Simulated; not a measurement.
# SiH3Br (singlet): one geometry, many settings at distance Br1–H2 along a hydrogen transfer = 1.421 Å

What do other methods and options give for SiH3Br (singlet) at this geometry, and how long do they take?

The runs use an electronic-structure code, Gaussian basis; the settings change from run to run.

6 further runs of the same task are left out: 6 that didn't finish.

### 1 The geometry

The geometry derives from fragments relaxed apart (PBE0/def2-TZVP) and kept rigid, so it is no stationary point. A hydrogen atom is moved between rigid fragments. No spin-orbit coupling is included. The filled d shell of Br may be among the frozen orbitals whatever the setting's name suggests; the logs give the count.

5 atoms, charge 0, spin multiplicity 1.

Atoms are counted from 1 here; the program's logs count them from 0.

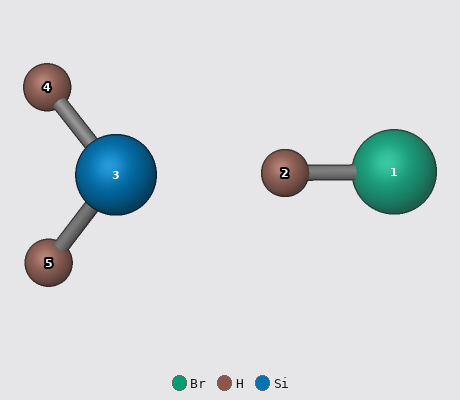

The structure; bromine teal, hydrogen brown, silicon blue; atoms are numbered from 1 in the order of the file.

### 2 CCSD(T)/cc-pVDZ

Input file in.yaml:

```yaml
crystal:
  periodic: [false, false, false]
  atoms:
    - {symbol: Br, position_ang: [-1.006124, 0.015876, 0.000000]}
    - {symbol: H, position_ang: [0.414476, 0.015876, 0.000000]}
    - {symbol: Si, position_ang: [2.615876, 0.015876, 0.000000]}
    - {symbol: H, position_ang: [3.228056, -0.858408, 1.090012]}
    - {symbol: H, position_ang: [3.228056, -0.858408, -1.090012]}
basis:
  gaussian: {orbitals: cc-pVDZ}
magnetization: {spin_polarized: false}
hamiltonian: {xc: {name: PBE0}}
correlation: {method: ccsd_t, electrons: outside_noble_gas}
```

Started as:

```
$ dft run in.yaml --threads 1 --pin off --events-out ev --progress --plain --max-ram 2393MiB
```

Log:

```text
Functional definition: PBE0
  name "PBE0"
  cite "Adamo & Barone, J. Chem. Phys. 110, 6158 (1999) doi:10.1063/1.478522"
  cite "Perdew, Burke & Ernzerhof, Phys. Rev. Lett. 77, 3865 (1996) doi:10.1103/PhysRevLett.77.3865"
  parent pbe
  parameter a = 0.25
  parameter kappa = 0.804
  parameter beta = 0.06672455060314922
  exchange = (1 - a)*pbe_x(kappa = kappa, mu = beta*pi^2/3) + a*exact_x
  correlation = pbe_c(beta = beta)
632 factors; integrals over basis functions are off by at most 1.3e-3 eV
mean field evaluation 1: about -77957.7574 eV, gradient 9.1e0 eV
mean field evaluation 2: about -77957.7989 eV, gradient 9.0e0 eV
mean field evaluation 4: about -77958.1171 eV, gradient 1.0e0 eV
mean field evaluation 8: about -77958.1208 eV, gradient 1.3e-2 eV
mean field evaluation 16: about -77958.1208 eV, gradient 2.9e-6 eV
mean field -77958.12075939 eV, -2864.9080959953 hartree, gradient 2.9e-6 eV, S^2 0.000000; 0 other end points of the search recorded, 0 dependent functions left out
19 core orbitals not correlated: weight in the atoms' cores, before any rotation towards them, 1.000 or more for the frozen orbitals, at most 0.000 for the correlated occupied ones
reference -77905.29461686 eV, -2862.9667710641 hartree; 7, 7 occupied and 34, 34 virtual orbitals, 632 factors
second order -6.16389205 eV of doubles, -0.15474896 eV of singles
cycle   1  -7.03085689 eV  change   -7.2e-1 eV  update   6.6e-2
cycle   2  -7.28570134 eV  change   -2.5e-1 eV  update   2.7e-2
cycle   3  -7.31838468 eV  change   -3.3e-2 eV  update   1.0e-2
cycle   4  -7.31982979 eV  change   -1.4e-3 eV  update   4.7e-3
cycle   5  -7.31987279 eV  change   -4.3e-5 eV  update   1.7e-3
cycle   6  -7.31965082 eV  change    2.2e-4 eV  update   7.3e-4
cycle   7  -7.31961495 eV  change    3.6e-5 eV  update   3.3e-4
cycle   8  -7.31969237 eV  change   -7.7e-5 eV  update   1.7e-4
cycle   9  -7.31970877 eV  change   -1.6e-5 eV  update   9.8e-5
cycle  10  -7.31968972 eV  change    1.9e-5 eV  update   4.9e-5
cycle  11  -7.31969941 eV  change   -9.7e-6 eV  update   1.9e-5
cycle  12  -7.31970172 eV  change   -2.3e-6 eV  update   7.3e-6
perturbative correction -0.15396590 eV, -0.0056581426 hartree
Total energy: -77912.76828448 eV, -2863.2414232836 hartree
```

Run time: 2.1 s. Hardware: 1 thread of AMD EPYC 7R43, shared host.

From the report: correlation -7.4737 eV; T1 0.013; largest double amplitude 0.10. The orbitals are Kohn-Sham ones, so correlation energy and T1 don't compare with those on Hartree-Fock orbitals.

### 3 BCCD on RHF/cc-pVDZ

Edit in.yaml of step 2 so:

```diff
@@ -11,3 +11,2 @@
 magnetization: {spin_polarized: false}
-hamiltonian: {xc: {name: PBE0}}
-correlation: {method: ccsd_t, electrons: outside_noble_gas}
+correlation: {method: bccd, electrons: valence}
```

Same command.

Log:

```text
Functional definition: HF
  name "HF"
  cite "Fock, Z. Phys. 61, 126 (1930) doi:10.1007/BF01340294"
  parent pbe
  exchange = exact_x
  correlation = 0
632 factors; integrals over basis functions are off by at most 1.3e-3 eV
mean field evaluation 1: about -77904.8240 eV, gradient 1.2e1 eV
mean field evaluation 2: about -77904.8256 eV, gradient 1.2e1 eV
mean field evaluation 4: about -77905.5978 eV, gradient 1.3e0 eV
mean field evaluation 8: about -77905.6114 eV, gradient 3.7e-3 eV
mean field evaluation 16: about -77905.6114 eV, gradient 4.8e-6 eV
mean field -77905.61144089 eV, -2862.9784141328 hartree, gradient 4.8e-6 eV, S^2 0.000000; 0 other end points of the search recorded, 0 dependent functions left out; unrestricted orbitals would lower it
14 core orbitals not correlated: weight in the atoms' cores, before any rotation towards them, 1.000 or more for the frozen orbitals, at most 0.000 for the correlated occupied ones
reference -77905.61144089 eV, -2862.9784141328 hartree; 12, 12 occupied and 34, 34 virtual orbitals, 632 factors
second order -6.37671924 eV of doubles, -0.00000000 eV of singles
cycle   1  -7.15010897 eV  change   -7.7e-1 eV  update   7.1e-2
cycle   2  -7.44046254 eV  change   -2.9e-1 eV  update   2.8e-2
cycle   3  -7.45738572 eV  change   -1.7e-2 eV  update   9.6e-3
cycle   4  -7.45636069 eV  change    1.0e-3 eV  update   4.2e-3
cycle   5  -7.45645473 eV  change   -9.4e-5 eV  update   1.4e-3
cycle   6  -7.45633006 eV  change    1.2e-4 eV  update   5.8e-4
cycle   7  -7.45628120 eV  change    4.9e-5 eV  update   2.4e-4
cycle   8  -7.45636075 eV  change   -8.0e-5 eV  update   8.8e-5
cycle   9  -7.45637453 eV  change   -1.4e-5 eV  update   2.9e-5
Total energy: -77913.06781542 eV, -2863.2524308426 hartree
```

It took 1.3 s on 1 thread of AMD EPYC 7R43, shared host.

From the report: correlation -7.4564 eV; largest double amplitude 0.10.

### 4 BCCD/6-31G*

Edit in.yaml of step 3 so:

```diff
@@ -9,4 +9,7 @@
 basis:
-  gaussian: {orbitals: cc-pVDZ}
+  gaussian: {orbitals: "6-31G*"}
 magnetization: {spin_polarized: false}
-correlation: {method: bccd, electrons: valence}
+hamiltonian: {xc: {name: B3LYP}}
+correlation: {method: bccd, electrons: outside_noble_gas}
+scf: {lower_state_search: full}
+output: {forces: true}
```

The command is unchanged.

Log:

```text
Functional definition: B3LYP
  name "B3LYP"
  cite "Stephens, Devlin, Chabalowski & Frisch, J. Phys. Chem. 98, 11623 (1994) doi:10.1021/j100096a001"
  cite "Becke, Phys. Rev. A 38, 3098 (1988) doi:10.1103/PhysRevA.38.3098"
  cite "Lee, Yang & Parr, Phys. Rev. B 37, 785 (1988) doi:10.1103/PhysRevB.37.785"
  cite "Vosko, Wilk & Nusair, Can. J. Phys. 58, 1200 (1980) doi:10.1139/p80-159"
  parameter a0 = 0.2
  parameter ax = 0.72
  parameter ac = 0.81
  exchange = (1 - a0 - ax)*slater_x + ax*b88_x + a0*exact_x
  correlation = (1 - ac)*vwn_rpa_c + ac*lyp_c
592 factors; integrals over basis functions are off by at most 7.8e-4 eV
mean field evaluation 1: about -77962.7751 eV, gradient 1.0e1 eV
mean field evaluation 2: about -77962.8088 eV, gradient 1.0e1 eV
mean field evaluation 4: about -77963.1660 eV, gradient 2.6e0 eV
mean field evaluation 8: about -77963.1775 eV, gradient 5.8e-2 eV
mean field evaluation 16: about -77963.1775 eV, gradient 5.6e-6 eV
mean field -77963.17750736 eV, -2865.0939280558 hartree, gradient 5.6e-6 eV, S^2 0.000000; 0 other end points of the search recorded, 0 dependent functions left out
19 core orbitals not correlated: weight in the atoms' cores, before any rotation towards them, 1.000 or more for the frozen orbitals, at most 0.000 for the correlated occupied ones
reference -77896.85299523 eV, -2862.6565471912 hartree; 7, 7 occupied and 34, 34 virtual orbitals, 592 factors
second order -5.40533326 eV of doubles, -0.19223009 eV of singles
cycle   1  -6.23178187 eV  change   -6.4e-1 eV  update   6.6e-2
cycle   2  -6.47958110 eV  change   -2.5e-1 eV  update   2.7e-2
cycle   3  -6.51291400 eV  change   -3.3e-2 eV  update   9.6e-3
cycle   4  -6.51452685 eV  change   -1.6e-3 eV  update   4.5e-3
cycle   5  -6.51400324 eV  change    5.2e-4 eV  update   1.6e-3
cycle   6  -6.51385305 eV  change    1.5e-4 eV  update   6.5e-4
cycle   7  -6.51391180 eV  change   -5.9e-5 eV  update   2.4e-4
cycle   8  -6.51393527 eV  change   -2.3e-5 eV  update   9.1e-5
cycle   9  -6.51392978 eV  change    5.5e-6 eV  update   3.1e-5
cycle  10  -6.51392580 eV  change    4.0e-6 eV  update   1.3e-5
cycle  11  -6.51392557 eV  change    2.3e-7 eV  update   6.2e-6
cycle  12  -6.51392734 eV  change   -1.8e-6 eV  update   3.6e-6
cycle  13  -6.51392843 eV  change   -1.1e-6 eV  update   2.0e-6
the calculation of the forces begins
Total energy: -77903.36692366 eV, -2862.8959296458 hartree
Atom 0 at    -1.006124     0.015876     0.000000 Å, force    -1.113177    -0.134409    -0.000000 eV/Å
Atom 1 at     0.414476     0.015876     0.000000 Å, force     0.560466     0.271131     0.000000 eV/Å
Atom 2 at     2.615876     0.015876     0.000000 Å, force     0.573047    -0.345521    -0.000000 eV/Å
Atom 3 at     3.228056    -0.858408     1.090012 Å, force    -0.010168     0.104399     0.087296 eV/Å
Atom 4 at     3.228056    -0.858408    -1.090012 Å, force    -0.010168     0.104399    -0.087296 eV/Å
Dipole moment:     0.430153    -0.016189    -0.000000 e Å
```

It took 3.9 s on 1 thread of AMD EPYC 7R43, shared host.

From the report: correlation -6.5139 eV; largest double amplitude 0.10.

### 5 The runs in one table

| level | correlated | functions | energy (eV) | time |
| --- | --- | --- | --- | --- |
| CCSD(T)/cc-pVDZ (on PBE0 orbitals) | outside noble gas | 60 | -77912.7683 | 2.1 s |
| BCCD on RHF/cc-pVDZ | valence | 60 | -77913.0678 | 1.3 s |
| BCCD/6-31G* (on B3LYP orbitals) | outside noble gas | 60 | -77903.3669 | 3.9 s |

### 6 What came out

| quantity | value |
| --- | --- |
| runs | 3 |
| quickest | BCCD on RHF/cc-pVDZ, 1.3 s |
| slowest | BCCD/6-31G* (on B3LYP orbitals), 3.9 s |

**Reading.** Total energies in different bases, with other cores or another treatment of relativity can't be set against each other. BCCD/6-31G* (on B3LYP orbitals) took 3 times as long as BCCD on RHF/cc-pVDZ; the jobs differ in more than the method.
